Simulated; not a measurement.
# MgSiN2 (Pna2_1): band gap by G0W0 on LDA

Wanted: the gap of MgSiN2 (Pna2_1) with a many-body correction, and the time that it takes.

Program: an electronic-structure code. Level of theory: LDA, then G0W0 on it, plane waves, PAW. Results are calculated unless marked as measured.

**1. Set-up**

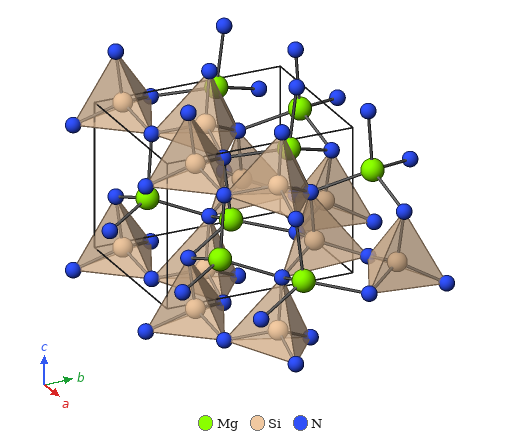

The cell as given, from a free direction (magnesium green, silicon light orange, nitrogen blue). 2×1×1 cells are drawn. Some periodic images of atoms are drawn too.

As a file:

```cif
data_structure
_symmetry_space_group_name_H-M 'P 1'
_symmetry_Int_Tables_number 1
_cell_length_a 5.2708
_cell_length_b 6.4692
_cell_length_c 4.9840
_cell_angle_alpha 90.000
_cell_angle_beta 90.000
_cell_angle_gamma 90.000
_cell_volume 169.94
loop_
_atom_site_label
_atom_site_type_symbol
_atom_site_fract_x
_atom_site_fract_y
_atom_site_fract_z
_atom_site_occupancy
Mg1 Mg 0.08448 0.62255 0.98660 1
Mg2 Mg 0.91552 0.37745 0.48660 1
Mg3 Mg 0.41552 0.12255 0.48660 1
Mg4 Mg 0.58448 0.87745 0.98660 1
Si5 Si 0.06930 0.12490 0.00000 1
Si6 Si 0.93070 0.87510 0.50000 1
Si7 Si 0.43070 0.62490 0.50000 1
Si8 Si 0.56930 0.37510 0.00000 1
N9 N 0.04855 0.09562 0.34720 1
N10 N 0.95145 0.90438 0.84720 1
N11 N 0.45145 0.59562 0.84720 1
N12 N 0.54855 0.40438 0.34720 1
N13 N 0.10859 0.65527 0.41020 1
N14 N 0.89141 0.34473 0.91020 1
N15 N 0.39141 0.15527 0.91020 1
N16 N 0.60859 0.84473 0.41020 1
```

The cell and positions come from the Crystallography Open Database and are kept as given unless a step says otherwise.

The logs state that the PAW files were generated under PBE.

**2. Bands along the symmetry lines**

Levels along a band path and on the mesh show where this functional puts the band edges.

This step: DFT, LDA, plane waves, PAW; PAW set soft_1.

input.yaml

```yaml
crystal:
  lattice:
    - [5.27078, 0.0, 0.0]
    - [0.0, 6.46916, 0.0]
    - [0.0, 0.0, 4.98401]
  atoms:
    - { symbol: Mg, position: [0.08448, 0.62255, 0.9866] }
    - { symbol: Mg, position: [0.91552, 0.37745, 0.4866] }
    - { symbol: Mg, position: [0.41552, 0.12255, 0.4866] }
    - { symbol: Mg, position: [0.58448, 0.87745, 0.9866] }
    - { symbol: Si, position: [0.0693, 0.1249, 0.0] }
    - { symbol: Si, position: [0.9307, 0.8751, 0.5] }
    - { symbol: Si, position: [0.4307, 0.6249, 0.5] }
    - { symbol: Si, position: [0.5693, 0.3751, 0.0] }
    - { symbol: "N", position: [0.04855, 0.09562, 0.3472] }
    - { symbol: "N", position: [0.95145, 0.90438, 0.8472] }
    - { symbol: "N", position: [0.45145, 0.59562, 0.8472] }
    - { symbol: "N", position: [0.54855, 0.40438, 0.3472] }
    - { symbol: "N", position: [0.10859, 0.65527, 0.4102] }
    - { symbol: "N", position: [0.89141, 0.34473, 0.9102] }
    - { symbol: "N", position: [0.39141, 0.15527, 0.9102] }
    - { symbol: "N", position: [0.60859, 0.84473, 0.4102] }
kpoints:
  mp_grid: { grid: [4, 4, 6] }
  band_path:
    path:
      - [[0.0, 0.0, 0.0], [0.5, 0.0, 0.0], [0.5, 0.5, 0.0], [0.0, 0.5, 0.0], [0.0, 0.0, 0.0], [0.0, 0.0, 0.5], [0.5, 0.0, 0.5], [0.5, 0.5, 0.5], [0.0, 0.5, 0.5], [0.0, 0.0, 0.5]]
      - [[0.5, 0.0, 0.0], [0.5, 0.0, 0.5]]
      - [[0.0, 0.5, 0.0], [0.0, 0.5, 0.5]]
      - [[0.5, 0.5, 0.0], [0.5, 0.5, 0.5]]
    npoints: 10
hamiltonian:
  xc: lda
  pseudopotentials: { kind: paw, paw: { folder: soft_1 }, xc_functional: pbe }
scf:
  occupations: { method: fermi_dirac, width: 0.02 }
  n_extra_bands: 9
output:
  eigenvalues: true
  write_density: true
  write_potential: true
  elf: true
  volumetric_format: npy
```

Launch:

```
$ dft run input.yaml --threads 3 --pin off --max-ram 92160MiB --backend cuda --events-out ev --progress --plain --runs-dir out --devices 1 --max-vram 13GiB
```

Numbers of over 12 decimals in the logs are rounded to 6 here.

Log:

```text
scf.n_extra_bands = 9 over 48 filled bands (N_el = 96.0): the run solves 57 bands
GPUs: using 1 of 1 available (devices: 1).
Engine: dft, x86_64-unknown-linux-gnu
Pseudopotentials: kind: paw
Pseudopotential: Mg, paw, valence charge 10, recommended cutoff 420 eV (normal), soft_1/Mg.paw
Pseudopotential: Si, paw, valence charge 4, recommended cutoff 420 eV (normal), soft_1/Si.paw
Pseudopotential: N, paw, valence charge 5, recommended cutoff 420 eV (normal), soft_1/N.paw
Functional definition: SPW92
  exchange = slater_x
  correlation = pw_c
device memory: the entry about to start is reckoned to put 3.9 GiB on a device that reports 69.5 GiB free (of which the cap on the GPU budget leaves the run 13.0 GiB)
GPU FFT provider: cuFFT
GPU libraries: cuBLAS 13.8.2, cuFFT 12.4.0, cuSOLVER 12.3.4
Crystal: 16 atoms, lattice volume = 169.942 Å³
Basis set: ecut = 420 eV, 3341 PW (Γ)
Bands: 57, of which v1, the nominal top of the filled ones, is band 48 counted from 1 (47 counted from 0)
Symmetry: 4 space group operations
Space group: Pna21 (ITA 33), of the structure as read, at distance tolerance 5.5e-5 Å
k-points: 36 of 96 (time reversal used)
Non-local potential: Mg, projectors of the file, l = 0: 3, l = 1: 2, l = 2: 1
Non-local potential: Si, projectors of the file, l = 0: 2, l = 1: 2, l = 2: 1
Non-local potential: N, projectors of the file, l = 0: 2, l = 1: 2, l = 2: 1
PAW form: soft (Blöchl's): semilocal exchange-correlation on the pseudo side does not see the compensation charge
PAW frozen core: Mg, regenerated for the run's functional, and the local potential with it (the file was generated under x = pbe(κ = 0.804, μ = 0.219515), c = pbe(β = 0.066725))
PAW frozen core: Si, regenerated for the run's functional, and the local potential with it (the file was generated under x = pbe(κ = 0.804, μ = 0.219515), c = pbe(β = 0.066725))
PAW frozen core: N, regenerated for the run's functional, and the local potential with it (the file was generated under x = pbe(κ = 0.804, μ = 0.219515), c = pbe(β = 0.066725))
PAW one-centre angular grid: Mg, 110 points (default); XC on 64 Gauss nodes
PAW one-centre angular grid: Si, 110 points (default); XC on 64 Gauss nodes
PAW one-centre angular grid: N, 110 points (default); XC on 64 Gauss nodes
Initial density: superposition of atomic densities (chi_scale 0.1, normalization cell, long waves kept (reshape's long-wave potential 0.02 eV rms))
Initial wavefunctions: pseudopotential atomic-orbital guess
GPU buffer pool allocated for 58320 grid points (all kernels)
GPU transforms: local potential and band sums: pruned to the plane-wave sphere, on 36×45×36
Functional: x = slater, c = lda
SCF iter   1: F=—  HF=-13061.458315 eV  |F-HF|=—  |Δ(HF+E_count)|=         —  Δρ=1.16e-1  dr2=2.56e1  ethr=3.10e-3  ⟨swp⟩=8.5  Hψ=9524  notcnv=0
preconditioner: auto → Resta (q_TF=auto, 2.481 Å⁻¹)  ε∞=4.1  [insulator: Δε(μ)=5.051 eV  Ē_g=13.041 eV  σ=0.020 eV  W_gap=1.00  n_scr=38 (ndim 8)  ℏωp=22.8 eV  f_vac=0.000  D(μ)=0.00/eV (n_scr^D=0)  ε∞_Penn≈4.1]
SCF iter   2: F=—  HF=-13054.076519 eV  |F-HF|=—  |Δ(HF+E_count)|=    7.38e0  Δρ=4.38e-2  dr2=2.28e0  ethr=3.10e-3  ⟨swp⟩=4.3  Hψ=5368  notcnv=0  defer=88
SCF iter   3: F=—  HF=-13053.525321 eV  |F-HF|=—  |Δ(HF+E_count)|=   5.51e-1  Δρ=2.03e-2  dr2=5.31e-1  ethr=2.38e-3  ⟨swp⟩=2.0  Hψ=2211  notcnv=0  defer=88
SCF iter   4: F=—  HF=-13053.396678 eV  |F-HF|=—  |Δ(HF+E_count)|=   1.29e-1  Δρ=2.12e-3  dr2=7.38e-3  ethr=5.53e-4  ⟨swp⟩=2.9  Hψ=3037  notcnv=0  defer=88
SCF iter   5: F=—  HF=-13053.397649 eV  |F-HF|=—  |Δ(HF+E_count)|=   9.72e-4  Δρ=8.72e-4  dr2=1.03e-3  ethr=7.68e-6  ⟨swp⟩=2.5  Hψ=3782  notcnv=0  defer=88
SCF iter   6: F=—  HF=-13053.397495 eV  |F-HF|=—  |Δ(HF+E_count)|=   1.54e-4  Δρ=5.14e-4  dr2=4.35e-4  ethr=1.07e-6  ⟨swp⟩=2.0  Hψ=3116  notcnv=0  defer=88
SCF iter   7: F=—  HF=-13053.397458 eV  |F-HF|=—  |Δ(HF+E_count)|=   3.71e-5  Δρ=7.32e-5  dr2=5.51e-6  ethr=4.53e-7  ⟨swp⟩=2.0  Hψ=2978  notcnv=0  defer=88
SCF iter   8: F=—  HF=-13053.397582 eV  |F-HF|=—  |Δ(HF+E_count)|=   1.24e-4  Δρ=1.59e-5  dr2=3.02e-7  ethr=5.73e-9  ⟨swp⟩=2.2  Hψ=3385  notcnv=0  defer=88
SCF iter   9: F=-13053.397582 eV  HF=-13053.397582 eV  |F-HF|=1.48e-9  |Δ(HF+E_count)|=   1.96e-8  Δρ=2.88e-6  dr2=1.48e-8  ethr=1.04e-10  ⟨swp⟩=13.0  Hψ=7857  notcnv=0
SCF 1 converged in 9 iterations: F = -13053.397582 eV  dr2 = 1.48e-8
  greatest PAW one-centre occupation: 1.000 electrons in one spin orbital (limit 2), on the Mg atom at site 3 (counted from 0), in its partial waves of l = 1
device memory: the entry about to start is reckoned to put 3.3 GiB on a device that reports 67.2 GiB free (of which the cap on the GPU budget leaves the run 13.0 GiB)
NSCF: frozen V_eff on 124 k-points
SCF converged after 9 iterations
Free energy (F): -13053.397582 eV
Harris-Foulkes:  -13053.397582 eV  (|F-HF|=1.48e-9)
Internal energy: -13053.397582 eV  (E = F + TS)
E sigma→0 (E₀):  -13053.397582 eV
Fermi energy:    9.702214 eV
--- Per-component energies (eV) ---
  E_band       = -1169.506985
  E_kinetic    = 1517.975050
  E_local      = -8067.926865  (includes V_loc(G=0)·N_el)
  E_nonlocal   = 1158.407363
  E_hartree    = 2760.840619
  E_xc         = -815.123335
  E_vxc        = -948.732238  (∫ρ·V_xc dr)
  E_paw        = -4009.390886  (= ΣΔE_a)
  E_vpaw       = -350.921696  (= ΣTr[D̂ρ^β])
  E_aug_tail   = 0.006646  (compensation charges beyond the density's cutoff)
  E_ewald      = -5599.765767
  E_core_change = 1.579593  (= ΣΔE_core)
  E_smearing   = -0.000000  (= −TS)
  E_closure    = 0.000000  (closes the sum)
  Σ components = -13053.397582   (vs F -13053.397582, Δ=0.00e0)
--- Band table (eV; the first three rows and the last of 36) ---
  k-point 0: bands = [... 44 lower, 6.9953, 7.0449, 7.1391, 7.1915, 11.7596, 12.9344, 13.0916, 13.4921, ... 5 higher]
  k-point 1: bands = [... 44 lower, 6.8011, 6.9509, 6.9807, 7.2887, 12.1515, 12.6305, 13.0623, 13.7421, ... 5 higher]
  k-point 2: bands = [... 44 lower, 6.8105, 6.8342, 6.9534, 7.4050, 12.5059, 12.8860, 13.0473, 14.0217, ... 5 higher]
  k-point 35: bands = [... 44 lower, 7.1973, 7.1973, 7.2440, 7.2440, 12.9400, 12.9400, 13.7555, 13.7555, ... 5 higher]
```

Elapsed: 18 s, on 1 × NVIDIA H100 80GB HBM3 (shared by 6 runs) with 3 threads of AMD EPYC 7R13 (Zen 3), shared host; peak memory 1 GiB.

Reading the cycles: dr2 is the Hartree energy of the density residual (eV), the measure of convergence; HF is the Harris–Foulkes estimate of the energy, which meets the free energy F at convergence.

Numbers from this step:

* filled bands: 48
* gap: 4.129 eV
* valence top at: T
* conduction bottom at: Γ
* least direct gap: 4.568 eV

Over mesh and path the gap is 4.129 eV, from k = (0.000, 0.500, 0.500) to k = Γ. The least direct gap found is 4.568 eV, at k = Γ.

Electronic bands along the path, in eV, zero at the top of the highest nominally filled band:

```csv
point,band 45,band 46,band 47,band 48,band 49,band 50,band 51,band 52
Γ,-0.64,-0.59,-0.49,-0.44,4.13,5.30,5.46,5.86
X,-0.46,-0.46,-0.42,-0.42,5.03,5.03,5.96,5.96
S,-0.67,-0.67,-0.41,-0.41,6.01,6.01,6.31,6.31
Y,-0.81,-0.81,-0.76,-0.76,5.03,5.03,5.75,5.75
Γ,-0.64,-0.59,-0.49,-0.44,4.13,5.30,5.46,5.86
Z,-0.68,-0.68,-0.44,-0.44,5.22,5.22,5.85,5.85
U,-0.49,-0.49,-0.49,-0.49,5.28,5.28,5.28,5.28
R,-0.43,-0.43,-0.39,-0.39,5.31,5.31,6.12,6.12
T,-0.77,-0.77,0.00,0.00,5.85,5.85,6.39,6.39
Z,-0.68,-0.68,-0.44,-0.44,5.22,5.22,5.85,5.85
jump to X,-0.46,-0.46,-0.42,-0.42,5.03,5.03,5.96,5.96
U,-0.49,-0.49,-0.49,-0.49,5.28,5.28,5.28,5.28
jump to Y,-0.81,-0.81,-0.76,-0.76,5.03,5.03,5.75,5.75
T,-0.77,-0.77,0.00,0.00,5.85,5.85,6.39,6.39
jump to S,-0.67,-0.67,-0.41,-0.41,6.01,6.01,6.31,6.31
R,-0.43,-0.43,-0.39,-0.39,5.31,5.31,6.12,6.12
```

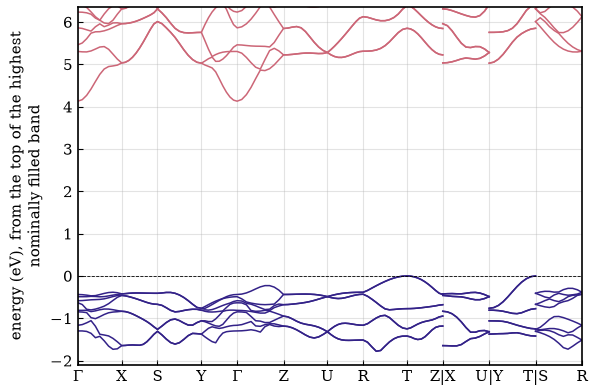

Electronic bands along the path; lines of filled and empty bands in two colours.

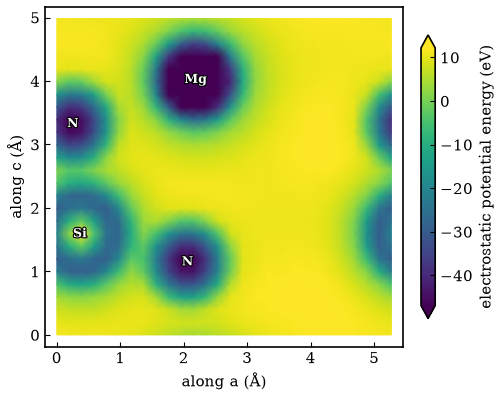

Electrostatic potential energy in the ac plane at fractional y = 0.125, with atoms of Mg and Si and N within 0.2 Å of it. With pseudopotentials it is smooth inside the atoms' cores, unlike the true potential. The map starts off the cell's origin, so that atoms lie inside it.

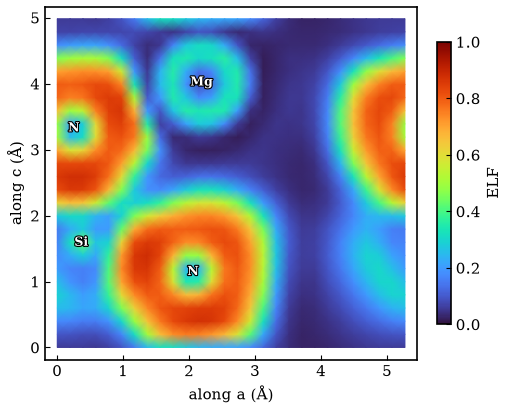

ELF in the ac plane at fractional y = 0.125, with atoms of Mg and Si and N within 0.2 Å of it. It is the smooth field of the valence electrons, not physical close to the nuclei. The map starts off the cell's origin, so that atoms lie inside it.

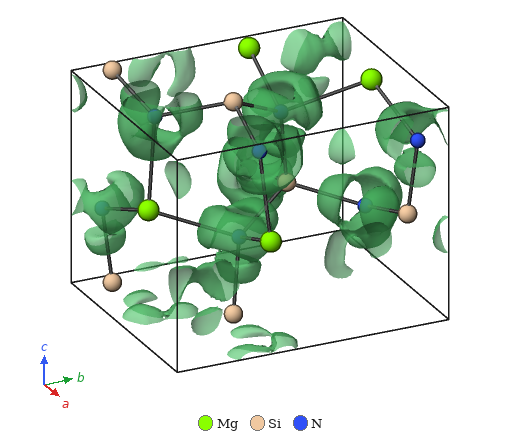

Surface of ELF = 0.81.

(Part 1 of 2 ends here.)

[Paths, hosts, dates, memory and timing lines, banners, echoed tables and standing remarks are left out of the program output.]

[Logs are printed without paths, hosts, clocks, repeated set-up lines and the standing remarks that a program may print on its own settings, such as how far it seeks lower states.]

[Runs of the session that timed out or met a known fault of the program may be left out.]

[Cells called generated may have been cut or substituted from an entry of the Crystallography Open Database or the Materials Project.]

[Hosts, paths, dates, database ids (printed as entryN), source tags and the programs' standing remarks are cut or masked in the printed files.]

[Where an RPA ε∞ is given, it is that of the G0W0 mesh and is not shown converged in it. Names of k-points follow the symmetry that the program found, which can be lower than the space group named. Band edges on a path are those of the sampled points; other points can move an edge, and change direct to indirect where valleys lie close.]

[Hybrid gaps are those of their k-mesh and are not shown converged in it.]
